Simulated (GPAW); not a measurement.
# Magnetic state of MnGe from several starts, part 2 of 2

Wanted: the moments of MnGe and the energy of each order that was tried.

GPAW 26.7.0; PBE; plane waves with GPAW's PAW setups, scalar-relativistic.

So far, largest spin moment in the augmentation sphere (μB): step 2 (run 1 (ferro ++++)) 2.05.

### 3. Order 2, typed as antiferro ++--

An opposed order shows whether the pairs that it reverses prefer unlike signs.

The input, order2.py:

```python
import json
import numpy as np
from ase import Atoms
from ase.parallel import paropen, parprint
from gpaw import GPAW

atoms = Atoms(['Mn', 'Mn', 'Mn', 'Mn', 'Ge', 'Ge', 'Ge', 'Ge'],
    cell=[[4.72500306, 0.0, 0.0],
         [0.0, 4.72500306, 0.0],
         [0.0, 0.0, 4.72500306]],
    scaled_positions=[[0.63711182, 0.13711182, 0.36288818],
         [0.13711182, 0.36288818, 0.63711182],
         [0.36288818, 0.63711182, 0.13711182],
         [0.86288818, 0.86288818, 0.86288818],
         [0.34236337, 0.84236337, 0.65763663],
         [0.84236337, 0.65763663, 0.34236337],
         [0.65763663, 0.34236337, 0.84236337],
         [0.15763663, 0.15763663, 0.15763663]],
    pbc=True,
    magmoms=[3.5, 3.5, -3.5, -3.5, 0.0, 0.0, 0.0, 0.0])
atoms.calc = GPAW(mode={'name': 'pw', 'ecut': 550},
    xc='PBE',
    kpts={'size': (8, 8, 8), 'gamma': True},
    occupations={'name': 'fermi-dirac', 'width': 0.05},
    convergence={'density': 1e-05, 'energy': 1e-05},
    maxiter=200,
    symmetry={'tolerance': 1e-4},
    txt='order2.txt')
e = atoms.get_potential_energy(force_consistent=True)
res = {'free_energy': e, 'energy_sigma0': atoms.get_potential_energy(), 'fermi_energy': atoms.calc.get_fermi_level()}
res['moments'] = atoms.get_magnetic_moments().tolist()
res['total'] = atoms.get_magnetic_moment()
parprint('site moments (muB):', np.round(res['moments'], 3))
parprint(f"total moment: {res['total']:.3f} muB")
parprint(f'free energy: {e:.6f} eV')
atoms.calc.write('order2.gpw')
with paropen('results.json', 'w') as f:
    json.dump(res, f)
```

Started as:

```
> OMP_NUM_THREADS=1 mpirun -n 4 gpaw python order2.py > order2.log
```

The log of the run:

```text
site moments (muB): [ 1.643  1.648 -1.641 -1.648  0.002  0.002 -0.002 -0.002]
total moment: 0.002 muB
free energy: -57.431672 eV

--- order2.txt ---
Input parameters:
  mode=PW(ecut=550),
  convergence={'density': 1e-05, 'energy': 1e-05},
  kpts=MonkhorstPack(size=(8, 8, 8), gamma=True),
  maxiter=200,
  occupations=Occupations(name='fermi-dirac', width=0.05),
  symmetry=Symmetry(tolerance=0.0001),
  xc=XC(name='PBE')

Diagonalizing LCAO Hamiltonian
Converting LCAO to pw mode
    .-----------.
   /|         Mn|
  / |           |
 *  |   GeGe    |
 |  Mn          |
 |  |        Ge |
 |  .--MnMn-----.
 | /           /
 |/Ge         /
 *-----------*

Atoms  # Å, Bohr magnetons
|   | symbol |        x |        y |        z |    initial magnetic moments |
|---|--------|----------|----------|----------|-----------------------------|
| 0 |     Mn | 3.010355 | 0.647854 | 1.714648 | ( 0.0000,  0.0000,  3.5000) |
| 1 |     Mn | 0.647854 | 1.714648 | 3.010355 | ( 0.0000,  0.0000,  3.5000) |
| 2 |     Mn | 1.714648 | 3.010355 | 0.647854 | ( 0.0000,  0.0000, -3.5000) |
| 3 |     Mn | 4.077149 | 4.077149 | 4.077149 | ( 0.0000,  0.0000, -3.5000) |
| 4 |     Ge | 1.617668 | 3.980170 | 3.107335 | ( 0.0000,  0.0000,  0.0000) |
| 5 |     Ge | 3.980170 | 3.107335 | 1.617668 | ( 0.0000,  0.0000,  0.0000) |
| 6 |     Ge | 3.107335 | 1.617668 | 3.980170 | ( 0.0000,  0.0000,  0.0000) |
| 7 |     Ge | 0.744834 | 0.744834 | 0.744834 | ( 0.0000,  0.0000,  0.0000) |

Unit cell  # Å
| periodic |        x |        y |        z |  lengths |    angles |
|----------|----------|----------|----------|----------|-----------|
|      yes | 4.725003 | 0.000000 | 0.000000 | 4.725003 | 90.000000 |
|      yes | 0.000000 | 4.725003 | 0.000000 | 4.725003 | 90.000000 |
|      yes | 0.000000 | 0.000000 | 4.725003 | 4.725003 | 90.000000 |

Number of symmetries: 1

BZ-sampling:
  Number of BZ points: 512
  Number of IBZ points: 260

  Monkhorst-Pack size: [8, 8, 8]
  Monkhorst-Pack shift: [0.0625, 0.0625, 0.0625]

Plane wave coefficients: 3136
Cutoff: 550.0 eV

Spin-components: 2 (collinear spins)
Bands:           50
Projectors:      44
Spin-degeneracy: 1
Datatype:        complex128

Parallelization:
  kpt:    4
  domain: 1
  band:   1

Density:
  Valence electrons: 76.0
  Components: 2
  Grid points: [27 27 27]
  Charge: 0.0  # |e|

Potential:
  Grid points: [27 27 27]

[... setups left out ...]
Reference energy: -354446.903701  # eV

eigensolver:
  PPCG
  Converge bands: occupied
  niter=2

density mixing:
  MSR1-Mixer
  Pratt-step length: 0.05
  Maximum mixing coefficient: 0.75
  Old densities: 10
  SVD Regularization: 0.005
  Good broyden scale: 1.0
  Trust region scale: 1.0
  Backstep threshold: 4.0
  History deletion threshold: 6.0
  Fourier metric: weight=20.0, sigma=0.015

occupation numbers:
  Fermi-Dirac:
    width: 0.0500  # eV

poisson solver:
  ecut: 4400.0  # eV

xc functional:
  name: PBE with 2 nearest neighbor stencil

convergence criteria:
- Maximum integral of absolute [dens]ity change: 1e-05 electrons / valence electron
- Maximum [total energy] change in last 3 cyles: 1e-05 eV / valence electron
- Maximum integral of absolute [eigenst]ate change: 4e-08 eV^2 / valence electron
maximum number of iterations: 200

SCF iterations
|iter     |      energy | eigst |  dens |  magmom |
|---------|-------------|-------|-------|---------|
|iter:   1|  -57.131718 | +0.57 |       |  -0.0000|
|iter:   2|  -56.958827 | -1.13 | -1.03 |  -0.0000|
|iter:   3|  -57.205166 | -1.42 | -1.07 |  -0.0000|
|iter:   4|  -57.269470 | -1.48 | -1.30 |  +0.0001|
|iter:   5|  -57.351391 | -2.46 | -1.79 |  -0.0008|
|iter:   6|  -57.766388 | -1.89 | -2.00 |  +0.0144|
|iter:   7|  -57.386321 | -1.99 | -1.44 |  +0.0007|
|iter:   8|  -57.427808 | -2.70 | -2.09 |  +0.0005|
|iter:   9|  -57.395108 | -2.99 | -1.89 |  +0.0027|
|iter:  10|  -57.401136 | -3.16 | -2.29 |  +0.0014|
|iter:  11|  -57.397953 | -3.90 | -2.38 |  +0.0016|
|iter:  12|  -57.398304 | -4.28 | -2.74 |  +0.0016|
|iter:  13|  -57.398383c| -4.55 | -3.22 |  +0.0016|
|iter:  14|  -57.398354c| -5.40 | -3.68 |  +0.0017|
|iter:  15|  -57.398314c| -5.69 | -3.97 |  +0.0018|
|iter:  16|  -57.398295c| -6.34 | -4.27 |  +0.0019|
|iter:  17|  -57.398295c| -7.10 | -4.49 |  +0.0019|
|iter:  18|  -57.398293c| -7.56c| -4.36 |  +0.0019|
|iter:  19|  -57.398289c| -7.61c| -4.62 |  +0.0020|
|iter:  20|  -57.398289c| -8.16c| -4.77 |  +0.0020|
|iter:  21|  -57.398287c| -7.60c| -4.68 |  +0.0021|
|iter:  22|  -57.398288c| -7.68c| -5.09c|  +0.0022|

Converged in 22 steps
Energy contributions relative to reference atoms: (reference = -354446.903701)

Energy contributions:
  Kinetic:          63.840592
  Coulomb:         -51.404333
  Zero:              0.839241
  External:          0.000000
  Xc:              -70.640404
  Entropy:          -0.066768
  Spinorbit:         0.000000
  ----------------------------
  Free energy:     -57.431672
  Extrapolated:    -57.398288

dipole moment: (0.000596, 0.000519, 0.000940)  # |e|*Ang

Total magnetic moment: (0.000000, 0.000000, 0.002161)

Local magnetic moments
|        x |        y |         z |
|----------|----------|-----------|
| 0.000000 | 0.000000 |  1.642548 |  # Mn   0
| 0.000000 | 0.000000 |  1.648309 |  # Mn   1
| 0.000000 | 0.000000 | -1.641063 |  # Mn   2
| 0.000000 | 0.000000 | -1.647615 |  # Mn   3
| 0.000000 | 0.000000 |  0.001842 |  # Ge   4
| 0.000000 | 0.000000 |  0.001828 |  # Ge   5
| 0.000000 | 0.000000 | -0.001864 |  # Ge   6
| 0.000000 | 0.000000 | -0.001851 |  # Ge   7

Fermi level: 10.439
Eigenvalues  # (at kpt = [0.000, 0.000, 0.000])
| band index |      eig [eV] | occ [0-1] |      eig [eV] | occ [0-1] |
|------------|---------------|-----------|---------------|-----------|
|          0 |       -69.395 |     1.000 |       -69.394 |     1.000 |
|        ... |               |           |               |           |
|         30 |         8.339 |     1.000 |         8.339 |     1.000 |
|         31 |         8.567 |     1.000 |         8.568 |     1.000 |
|         32 |         8.890 |     1.000 |         8.890 |     1.000 |
|         33 |         9.057 |     1.000 |         9.057 |     1.000 |
|         34 |         9.269 |     1.000 |         9.269 |     1.000 |
|         35 |        10.025 |     1.000 |        10.025 |     1.000 |
|         36 |        10.255 |     0.976 |        10.256 |     0.975 |
|         37 |        10.347 |     0.865 |        10.347 |     0.863 |
|         38 |        10.531 |     0.138 |        10.532 |     0.136 |
|         39 |        11.158 |     0.000 |        11.158 |     0.000 |
|         40 |        11.296 |     0.000 |        11.296 |     0.000 |
|         41 |        11.472 |     0.000 |        11.473 |     0.000 |
|         42 |        11.798 |     0.000 |        11.798 |     0.000 |
|         43 |        12.637 |     0.000 |        12.637 |     0.000 |
|         44 |        12.784 |     0.000 |        12.784 |     0.000 |
|         45 |        13.136 |     0.000 |        13.136 |     0.000 |
|        ... |               |           |               |           |
|         49 |        14.596 |     0.000 |        14.596 |     0.000 |

No gap
No difference between direct/indirect transitions
```

Spin moment in the augmentation sphere by atom:

| atom | spin moment in the augmentation sphere (μB) |
| --- | --- |
| Mn1 | 1.64 |
| Mn2 | 1.65 |
| Mn3 | -1.64 |
| Mn4 | -1.65 |
| Ge5 | 0.00 |
| Ge6 | 0.00 |
| Ge7 | 0.00 |
| Ge8 | 0.00 |

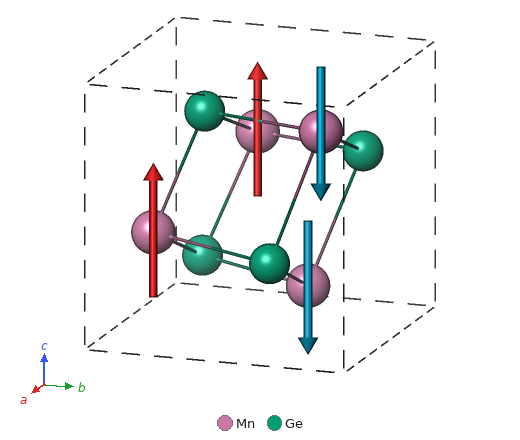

Spin moment in the augmentation sphere as arrows, the longest 1.65 μB. Up and down stand for the sign. Arrows give size and sign along the axis of quantisation, drawn up and down the page. The two directions have two colours.

Read from the output:

```
magnetization : 0 μB
final state   : antiferromagnetic
```

It lies 92.2 meV a seeded atom over the first start, and its largest moment is 1.65 μB against 2.05 μB.

### 4. Start 3: ferri +++-

An opposed order shows whether the pairs that it reverses prefer unlike signs.

order3.py is the script of step 3 with these lines changed:

```diff
@@ -19,3 +19,3 @@
     pbc=True,
-    magmoms=[3.5, 3.5, -3.5, -3.5, 0.0, 0.0, 0.0, 0.0])
+    magmoms=[3.5, 3.5, 3.5, -3.5, 0.0, 0.0, 0.0, 0.0])
 atoms.calc = GPAW(mode={'name': 'pw', 'ecut': 550},
@@ -27,3 +27,3 @@
     symmetry={'tolerance': 1e-4},
-    txt='order2.txt')
+    txt='order3.txt')
 e = atoms.get_potential_energy(force_consistent=True)
@@ -35,3 +35,3 @@
 parprint(f'free energy: {e:.6f} eV')
-atoms.calc.write('order2.gpw')
+atoms.calc.write('order3.gpw')
 with paropen('results.json', 'w') as f:
```

Started as:

```
> OMP_NUM_THREADS=1 mpirun -n 4 gpaw python order3.py > order3.log
```

The log of the run:

```text
site moments (muB): [ 2.046  2.046  2.046  2.046 -0.076 -0.076 -0.076 -0.076]
total moment: 7.742 muB
free energy: -57.800392 eV

--- order3.txt ---
Input parameters:
  mode=PW(ecut=550),
  convergence={'density': 1e-05, 'energy': 1e-05},
  kpts=MonkhorstPack(size=(8, 8, 8), gamma=True),
  maxiter=200,
  occupations=Occupations(name='fermi-dirac', width=0.05),
  symmetry=Symmetry(tolerance=0.0001),
  xc=XC(name='PBE')

[...]
|         34 |         8.476 |     1.000 |         9.499 |     1.000 |
[...]
|         44 |        12.295 |     0.000 |        13.423 |     0.000 |
|         45 |        12.295 |     0.000 |        13.423 |     0.000 |
|         46 |        13.469 |     0.000 |        14.478 |     0.000 |
|        ... |               |           |               |           |
|         53 |        16.994 |     0.000 |        17.652 |     0.000 |

No gap
No difference between direct/indirect transitions


[key lines of the parts left out:]
Free energy:     -57.800392
Converged in 33 steps
dipole moment: (0.000585, 0.000585, 0.000585)  # |e|*Ang
Fermi level: 10.431
```

Spin moment in the augmentation sphere by atom:

| atom | spin moment in the augmentation sphere (μB) |
| --- | --- |
| Mn1 | 2.05 |
| Mn2 | 2.05 |
| Mn3 | 2.05 |
| Mn4 | 2.05 |
| Ge5 | -0.08 |
| Ge6 | -0.08 |
| Ge7 | -0.08 |
| Ge8 | -0.08 |

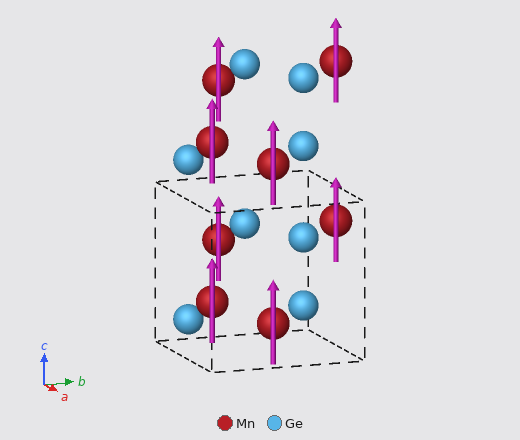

Spin moment in the augmentation sphere as arrows, the longest 2.05 μB. Up and down stand for the sign. Arrows give size and sign along the axis of quantisation, drawn up and down the page. 1×1×2 cells are drawn.

Read from the output:

| Property | Result |
| --- | --- |
| magnetization | 7.742 μB |
| final state | ferromagnetic |

On 1 Mn atom the moment turned against its typed sign.

It lies level with the first start, and its largest moment is 2.05 μB against 2.05 μB.

### 5. Order 4, typed as no spin polarisation

A run without seeds gives the energy of the state without moments.

nospin.py is the script of step 4 with these lines changed:

```diff
@@ -18,4 +18,3 @@
          [0.15763663, 0.15763663, 0.15763663]],
-    pbc=True,
-    magmoms=[3.5, 3.5, 3.5, -3.5, 0.0, 0.0, 0.0, 0.0])
+    pbc=True)
 atoms.calc = GPAW(mode={'name': 'pw', 'ecut': 550},
@@ -27,11 +26,7 @@
     symmetry={'tolerance': 1e-4},
-    txt='order3.txt')
+    txt='nospin.txt')
 e = atoms.get_potential_energy(force_consistent=True)
 res = {'free_energy': e, 'energy_sigma0': atoms.get_potential_energy(), 'fermi_energy': atoms.calc.get_fermi_level()}
-res['moments'] = atoms.get_magnetic_moments().tolist()
-res['total'] = atoms.get_magnetic_moment()
-parprint('site moments (muB):', np.round(res['moments'], 3))
-parprint(f"total moment: {res['total']:.3f} muB")
 parprint(f'free energy: {e:.6f} eV')
-atoms.calc.write('order3.gpw')
+atoms.calc.write('nospin.gpw')
 with paropen('results.json', 'w') as f:
```

Started as:

```
> OMP_NUM_THREADS=1 mpirun -n 4 gpaw python nospin.py > nospin.log
```

The log of the run:

```text
free energy: -57.175656 eV

--- nospin.txt ---
Input parameters:
  mode=PW(ecut=550),
  convergence={'density': 1e-05, 'energy': 1e-05},
  kpts=MonkhorstPack(size=(8, 8, 8), gamma=True),
  maxiter=200,
  occupations=Occupations(name='fermi-dirac', width=0.05),
  symmetry=Symmetry(tolerance=0.0001),
  xc=XC(name='PBE')

Diagonalizing LCAO Hamiltonian
Converting LCAO to pw mode
    .-----------.
   /|         Mn|
[...]
|        ... |               |           |
|         27 |         8.067 |     2.000 |
|         28 |         8.067 |     2.000 |
|         29 |         8.414 |     2.000 |
|         30 |         8.414 |     2.000 |
[...]
|         40 |        11.197 |     0.000 |
|         41 |        11.197 |     0.000 |
|         42 |        11.197 |     0.000 |
|        ... |               |           |
|         49 |        14.427 |     0.000 |

No gap
No difference between direct/indirect transitions

[key lines of the parts left out:]
Free energy:     -57.175656
Converged in 14 steps
dipole moment: (0.000594, 0.000594, 0.000594)  # |e|*Ang
Fermi level: 10.260
```

Numbers from this step:

| Property | Result |
| --- | --- |
| final state | non-magnetic (no spin polarisation) |

It lies 156 meV a seeded atom over the first start.

### 6. The states side by side

These are free energies at a smearing of 0.05 eV, so its entropy term is in the differences. They are divided by the number of seeded atoms, so that cells of unlike size compare.

Orders:

| start | final state | typed order kept | energy over the lowest (meV a seeded atom) | largest site moment (μB) | net moment (μB a primitive cell) | mesh matched |
| --- | --- | --- | --- | --- | --- | --- |
| ferro ++++ | ferromagnetic | yes | 0 | 2.046 | 7.742 | yes |
| antiferro ++-- | antiferromagnetic | yes | 92.18 | 1.648 | 0.002161 | yes |
| ferri +++- | ferromagnetic | no | 0 | 2.046 | 7.742 | yes |
| no spin polarisation | non-magnetic | - | 156.2 | 0 | 0 | yes |

### 7. Results

- lowest state found: ferromagnetic (typed ferro ++++)
- largest site moment: 2.05 μB
- next state: antiferromagnetic, 92.2 meV a seeded atom higher
- energy gained by spin polarisation: 156 meV a seeded atom

The lowest state found is ferromagnetic, reached from the start ferro ++++, with moments up to 2.05 μB. The next state costs 92 meV a seeded atom. 1 start left the typed pattern (a sign turned or a seeded moment died), so such an energy belongs to the state reached, not the one typed. This is the lowest of 4 finished starts, no proof of the ground state. Computed site moments are spin alone, inside the augmentation sphere; measured ones also hold the orbital part and what lies outside the sphere, and fluctuations can lower them.

Comparison with the measured values:

| quantity | measured | PBE |
| --- | --- | --- |
| moment (Mn) (μB) | 1.83 | 2.05 (+11.8 %) |

Measured values from arxiv:1602.01756 (2016).

Verdict: The moment is off by +11.8 %. No cell relaxation is part of this session.

[Logs and program files are shortened in this print: banners, set-up blocks, solver, clock and traceback lines can be left out without a mark of their own.]

[Logs are printed without paths, hosts, clocks, repeated set-up lines and the standing remarks that a program may print on its own settings, such as how far it seeks lower states.]

[Hosts, paths, dates, database ids (printed as entryN), source tags and the programs' standing remarks are cut or masked in the printed files.]

[Where a cell is said to come from a database of computed structures, the database is the Materials Project.]
